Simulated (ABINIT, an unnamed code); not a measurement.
# A GW chain in ABINIT: BN (R3m), part 3 of 3

Wanted: ground state, empty states, screening and self-energy for BN (R3m).

ABINIT 10.8.3.22 (patched build); LDA and many-body steps on it, plane waves. Known limits of the many-body steps: not at the basis limit.

So far. Step 4 (Empty states on the mesh, 6×6×6 mesh, 37 bands): On this mesh the gap is 4.132 eV. The earlier step found 4.093 eV, so this mesh misses an edge. Step 5 (Screening, 6×6×6 mesh, 33 bands, screening to 176.9 eV): Local fields lower ε∞ by 9 %.

**6. Self-energy, 6×6×6 mesh, 33 bands, screening to 176.9 eV**

The self-energy is evaluated for the states that the input lists, and the levels follow from it, in one-shot runs by the linearised quasiparticle equation.

This step: G0W0 on LDA, plane waves, norm-conserving pseudopotentials.

Contents of run.abi:

```
acell 3*1.0 Angstrom
rprim 
  1.251121783212 0.722335498301 3.372934403305
  -1.251121783212 0.722335498301 3.372934403305
  -0.000000000000 -1.444670996678 3.372934403289
ntypat 2
znucl 5 7
natom 2
typat 1 2
xred 
  0.999671200000 0.999671200000 0.999671200000
  0.332761800000 0.332761800000 0.332761800000
pp_dirpath "pseudos"
pseudos "B.upf, N.upf"
ecut 36
ngkpt 6 6 6
nshiftk 1
shiftk 0 0 0
kptopt 1
chksymbreak 0
istwfk *1
occopt 1
irdwfk 1
optdriver 4
nband 33
gwcalctyp 0
ecutsigx 36
symsigma 1
nkptgw 3
kptgw 
  -0.3333333333 0.3333333333 0.0000000000
  0.5000000000 0.5000000000 0.0000000000
  0.0000000000 0.0000000000 0.0000000000
bdgw 
  3 6
  3 6
  3 7
ecuteps 6.5
irdscr 1
ppmodel 1
indata_prefix "in"
outdata_prefix "out"
tmpdata_prefix "tmp"
```

The run is started by

```
$ abinit run.abi > log
```

Numbers of over 12 decimals in the logs are rounded to 6 here.

The log of the run:

```text
.Version 10.8.3.22 of ABINIT. v10.8.2 released Aug 2026.

 Symmetries : space group R3 m (#160); Bravais hR (rhombohedral)
[... echo of the input left out ...]
== DATASET  1 ==================================================================
-   mpi_nproc: 1, omp_nthreads: -1 (-1 if OMP is not activated)

--- !DatasetInfo
iteration_state: {dtset: 1, }
dimensions: {natom: 2, nkpt: 32, mband: 33, nsppol: 1, nspinor: 1, nspden: 1, mpw: 1289, }
cutoff_energies: {ecut:  36.0, pawecutdg:  -1.0, }
electrons: {nelect:   8.00000000E+00, charge:   0.00000000E+00, occopt:   1.00000000E+00, tsmear:   1.00000000E-02, }

 SIGMA: Calculation of the GW corrections

 Based on a program developped by R.W. Godby, V. Olevano, G. Onida, and L. Reining.
 Incorporated in ABINIT by V. Olevano, G.-M. Rignanese, and M. Torrent.
.Using double precision arithmetic ; gwpc =  8

[... cell and pseudopotentials left out ...]
--------------------------------------------------------------------------------

 ==== K-mesh for the wavefunctions ====
 Number of points in the irreducible wedge :    32
[... list of points left out ...]
 Together with  6 symmetry operations and time-reversal symmetry
 yields   216 points in the full Brillouin Zone.

 ==== Q-mesh for screening function ====
 Number of points in the irreducible wedge :    32
[... list of points left out ...]
 Together with  6 symmetry operations and time-reversal symmetry
 yields   216 points in the full Brillouin Zone.

 vcoul_init : cutoff-mode = AUXILIARY_FUNCTION
 q-points for optical limit:   1
     1)      0.000010    0.000020    0.000030
 setmesh: FFT mesh size selected  =    40x   40x   40
          total number of points  =        64000

 Number of electrons calculated from density =    8.0000; Expected =    8.0000
 average of density, n =  0.064818
 r_s =    1.5443
 omega_plasma =   24.5586 [eV]

 === KS Band Gaps ===
  >>>> For spin  1
   Minimum direct gap =   4.5877 [eV], located at k-point      :  -0.3333  0.3333  0.0000
   Fundamental gap    =   4.1319 [eV], Top of valence bands at :  -0.3333  0.3333  0.0000
                                       Bottom of conduction at :   0.5000  0.5000  0.0000
 SIGMA fundamental parameters:
 PLASMON POLE MODEL  1
 number of plane-waves for SigmaX                 1259
 number of plane-waves for SigmaC and W             97
 number of plane-waves for wavefunctions          1259
 number of bands                                    33
 number of independent spin polarizations            1
 number of spinorial components                      1
 number of k-points in IBZ                          32
 number of q-points in IBZ                          32
 number of symmetry operations                       6
 number of k-points in BZ                          216
 number of q-points in BZ                          216
 number of frequencies for dSigma/dE                 9
 frequency step for dSigma/dE [eV]                0.25
 number of omega for Sigma on real axis              0
 max omega for Sigma on real axis  [eV]           0.00
 zcut for avoiding poles [eV]                     0.10

 EPSILON^-1 parameters (SCR file):
 dimension of the eps^-1 matrix on file             97
 dimension of the eps^-1 matrix used                97
 number of plane-waves for wavefunctions          1259
 number of bands                                    33
 number of q-points in IBZ                          32
 number of frequencies                               2
 number of real frequencies                          1
 number of imag frequencies                          1

 matrix elements of self-energy operator (all in [eV])

 Perturbative Calculation

--- !SelfEnergy_ee
iteration_state: {dtset: 1, }
kpoint     : [  -0.333,    0.333,    0.000, ]
spin       : 1
KS_gap     :    4.588
QP_gap     :    6.276
Delta_QP_KS:    1.689
data: !SigmaeeData |
     Band     E0 <VxcDFT>   SigX SigC(E0)      Z dSigC/dE  Sig(E)    E-E0       E
        3  -4.648 -15.963 -22.788   4.727   0.781  -0.280 -17.601  -1.639  -6.286
        4   2.395 -16.410 -19.886   2.729   0.803  -0.246 -17.010  -0.600   1.795
        5   6.983 -11.164  -5.695  -4.153   0.827  -0.210 -10.076   1.088   8.071
        6  14.468  -9.591  -3.736  -4.464   0.835  -0.198  -8.430   1.161  15.629

--- !SelfEnergy_ee
iteration_state: {dtset: 1, }
kpoint     : [   0.500,    0.500,    0.000, ]
spin       : 1
KS_gap     :    5.326
QP_gap     :    7.162
Delta_QP_KS:    1.836
data: !SigmaeeData |
     Band     E0 <VxcDFT>   SigX SigC(E0)      Z dSigC/dE  Sig(E)    E-E0       E
        3  -1.762 -17.243 -22.808   4.145   0.795  -0.258 -18.371  -1.129  -2.891
        4   1.201 -15.176 -19.036   2.867   0.803  -0.246 -15.973  -0.797   0.404
        5   6.527 -10.921  -5.901  -3.775   0.834  -0.199  -9.883   1.039   7.566
        6  12.376 -13.126  -6.810  -4.625   0.825  -0.212 -11.731   1.395  13.771

--- !SelfEnergy_ee
iteration_state: {dtset: 1, }
kpoint     : [   0.000,    0.000,    0.000, ]
spin       : 1
KS_gap     :    6.183
QP_gap     :    7.867
Delta_QP_KS:    1.684
data: !SigmaeeData |
     Band     E0 <VxcDFT>   SigX SigC(E0)      Z dSigC/dE  Sig(E)    E-E0       E
        3   1.096 -18.219 -22.907   3.558   0.807  -0.238 -19.131  -0.912   0.184
        4   1.096 -18.219 -22.907   3.558   0.807  -0.238 -19.131  -0.912   0.184
        5   7.279  -8.999  -4.376  -3.715   0.850  -0.176  -8.227   0.773   8.051
        6  14.067 -14.384  -7.395  -4.536   0.828  -0.207 -12.352   2.032  16.098
        7  14.067 -14.384  -7.395  -4.536   0.828  -0.207 -12.352   2.032  16.098

== END DATASET(S) ==============================================================
================================================================================

 -outvars: echo values of variables after computation  --------
           etotal      0.0000000000E+00
            nband          33
             nkpt          32
          spgroup         160
 [... the other variables as echoed above ...]

 Calculation completed.
```

Numbers from this step:

| Item | Value |
| --- | --- |
| G0W0 gap on the points computed | 5.771 eV |
| starting gap on the mesh | 4.132 eV |
| k of the valence top | -0.3333, 0.3333, 0 |
| k of the conduction bottom | 0.5, 0.5, 0 |
| Z at the valence top | 0.803 |
| Z at the conduction bottom | 0.834 |
| least direct G0W0 gap on the computed points | 6.276 eV |

The gap on the mesh goes from 4.13 eV to 5.77 eV, a correction of +1.64 eV. The start differs from the 4.09 eV found before because the two sample other k points.

Limits: finite bands, cutoff and mesh. v1 is the top filled band, c1 the lowest empty one. Levels before and after the correction, in eV, zero at the valence-band top of each column:

```tsv
	conduction bottom	valence top
Kohn-Sham	4.13	0.00
G0W0	5.77	0.00
```

```tsv
	level	energy (eV)
Kohn-Sham	(-0.333 0.333 0) v2	-7.043
Kohn-Sham	(-0.333 0.333 0) v1	0.000
Kohn-Sham	(-0.333 0.333 0) c1	4.588
Kohn-Sham	(-0.333 0.333 0) c2	12.073
Kohn-Sham	(0.5 0.5 0) v2	-4.157
Kohn-Sham	(0.5 0.5 0) v1	-1.194
Kohn-Sham	(0.5 0.5 0) c1	4.132
Kohn-Sham	(0.5 0.5 0) c2	9.981
G0W0	(-0.333 0.333 0) v2	-8.081
G0W0	(-0.333 0.333 0) v1	0.000
G0W0	(-0.333 0.333 0) c1	6.276
G0W0	(-0.333 0.333 0) c2	13.834
G0W0	(0.5 0.5 0) v2	-4.686
G0W0	(0.5 0.5 0) v1	-1.391
G0W0	(0.5 0.5 0) c1	5.771
G0W0	(0.5 0.5 0) c2	11.976
```

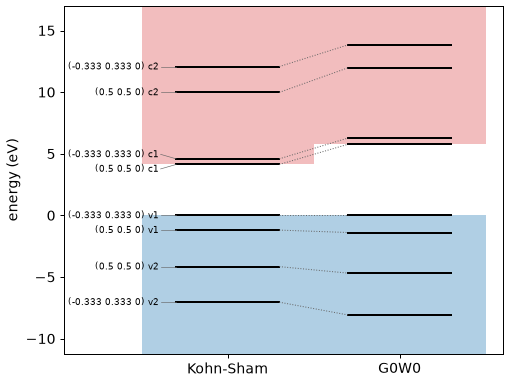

Levels before and after the correction. Shaded: valence and conduction bands.

**8. Outcome**

```
LDA gap                              : 4.08 eV, indirect
G0W0 gap on the mesh                 : 5.77 eV
G0W0 gap over the zone (rigid shift) : 5.71 eV
GW settings                          : 6×6×6 mesh, 33 bands, screening to 176.9 eV, Godby-Needs plasmon pole
known limits                         : not at the basis limit
```

In words: G0W0 moves the gap on the mesh from 4.13 eV to 5.77 eV (+1.64 eV), with Z of 0.80 and 0.83 at the edges. The mesh misses the band edges by 0.06 eV in all; a rigid shift gives 5.71 eV for the zone. Local fields lower the RPA ε∞ on this mesh from 4.23 to 3.86. Only 3 of the mesh's irreducible points were corrected, so a valley elsewhere could overtake. The dearest step here is «screening». Bands and cutoff are finite, so the gap is not at the basis limit. The miss can reach some tenths of an eV and take either sign; the mesh is an error of its own. In the G0W0 run levels were corrected at 3 k points alone, so a gap called «on the mesh» is the least over those, and an edge elsewhere would be missed. A denser mesh or path gives a starting gap of 4.08 eV: the GW mesh misses a band edge, so its gaps are not the fundamental one.

[Paths, hosts, dates, memory and timing lines, banners, echoed tables and standing remarks are left out of the program output.]

[Logs are printed without paths, hosts, clocks, repeated set-up lines and the standing remarks that a program may print on its own settings, such as how far it seeks lower states.]

[Runs of the session that timed out or met a known fault of the program may be left out.]

[Hosts, paths, dates, database ids (printed as entryN), source tags and the programs' standing remarks are cut or masked in the printed files.]

[G0W0 gaps are taken among the corrected bands and points alone; a level outside them can change the order at an edge.]

[Where the unnamed code stands beside ABINIT at settings called matched, ABINIT's density can come from a denser mesh and the files from another edition; pairs whose starting gaps differed by over 0.03 eV were left out, so agreement reads better than it is.]
